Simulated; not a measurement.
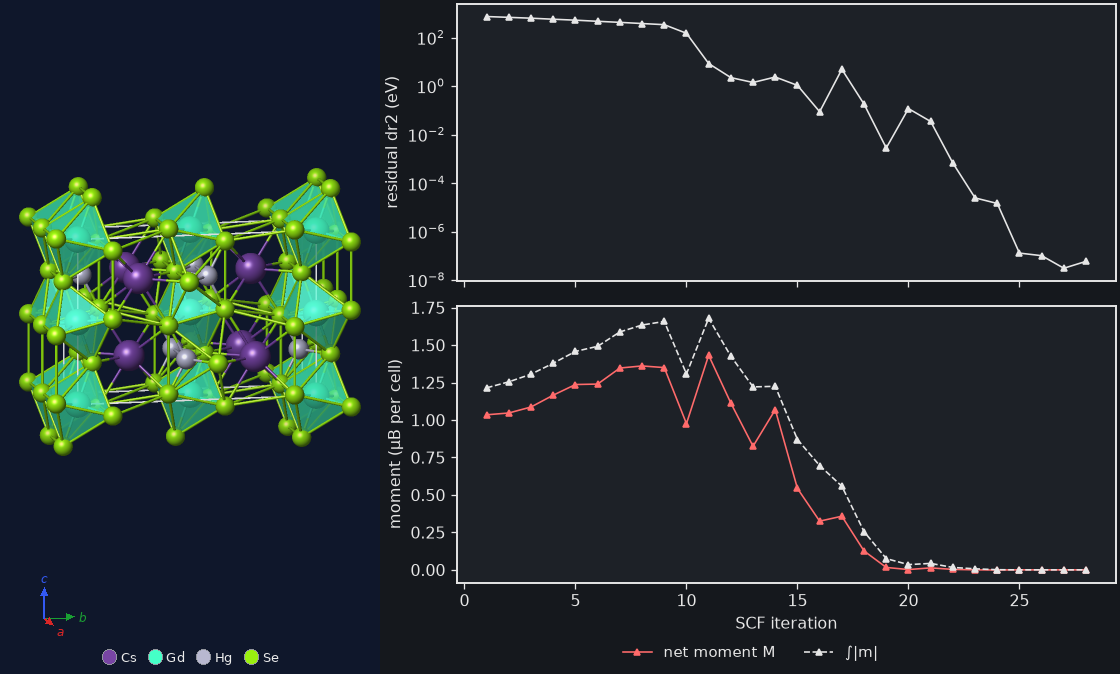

Beside the plot: the structure in its conventional cell.

The plot shows the SCF iterations of a calculation: density residual dr2, magnetic moments. dr2 is the charge part; the magnetisation has a residual of its own.

CsGdHgSe3 (12 atoms in the cell), run with an electronic-structure code.

```
crystal:
  lattice:
    - [1.14900833, -4.32961428, 0.0]
    - [1.14900833, 4.32961428, 0.0]
    - [0.0, 0.0, 5.94419861]
  atoms:
    - { symbol: Cs, position: [0.2554416673, 0.7445583327, 0.75] }
    - { symbol: Cs, position: [0.7445583327, 0.2554416673, 0.25] }
    - { symbol: Gd, position: [0.0, 0.0, 0.5], spin: 7.58 }
    - { symbol: Gd, position: [0.0, 0.0, 0.0], spin: 7.58 }
    - { symbol: Hg, position: [0.5443466101, 0.4556533899, 0.75] }
    - { symbol: Hg, position: [0.4556533899, 0.5443466101, 0.25] }
    - { symbol: Se, position: [0.6185497379, 0.3814502621, 0.5430487197] }
    - { symbol: Se, position: [0.3814502621, 0.6185497379, 0.0430487197] }
    - { symbol: Se, position: [0.3814502621, 0.6185497379, 0.4569512803] }
    - { symbol: Se, position: [0.6185497379, 0.3814502621, 0.9569512803] }
    - { symbol: Se, position: [0.9393384537, 0.0606615463, 0.75] }
    - { symbol: Se, position: [0.0606615463, 0.9393384537, 0.25] }
basis:
  ecutwfc: 420
kpoints:
  mp_grid: { grid: [6, 6, 4] }
hamiltonian:
  xc: pbe
scf:
  occupations: { method: gaussian, width: 0.02 }
  lower_state_search: "off"
  max_iter: 60
output:
  forces: true
  eigenvalues: true
  stress: true
magnetization:
  spin_polarized: true
```

Launched with:
```bash
dft run input.yaml --threads 8 --pin off --max-ram 14336MiB --backend cpu --events-out ev --progress --plain --runs-dir out
```

### Was self-consistency reached?

Converged, in 28 iterations. The residual falls unevenly and jumps up by a factor of two or more twice on the way down, most sharply at step 17 (by a factor of about 60). The program keeps the magnetisation out of the quasi-Newton mixer until iteration 15 and then restarts the mixer with it.

### What happens to the magnetisation?

The net moment goes from 1.0 to 0.0 μB per cell, with excursions between 0.0 and 1.4 on the way. ∫|m| ends at 0.0 μB, so the magnetism dies out.

### Is anything amiss with this input?

The input holds a fault (a lattice far too small). The SCF closed all the same, which doesn't make the results meaningful for the real system.

Timing: the run behind this (12 atoms in its input) took 36 s on 8 threads of Arm Neoverse V2, with a peak memory of 1.1 GiB. The host was shared with other jobs. The program was a development build.
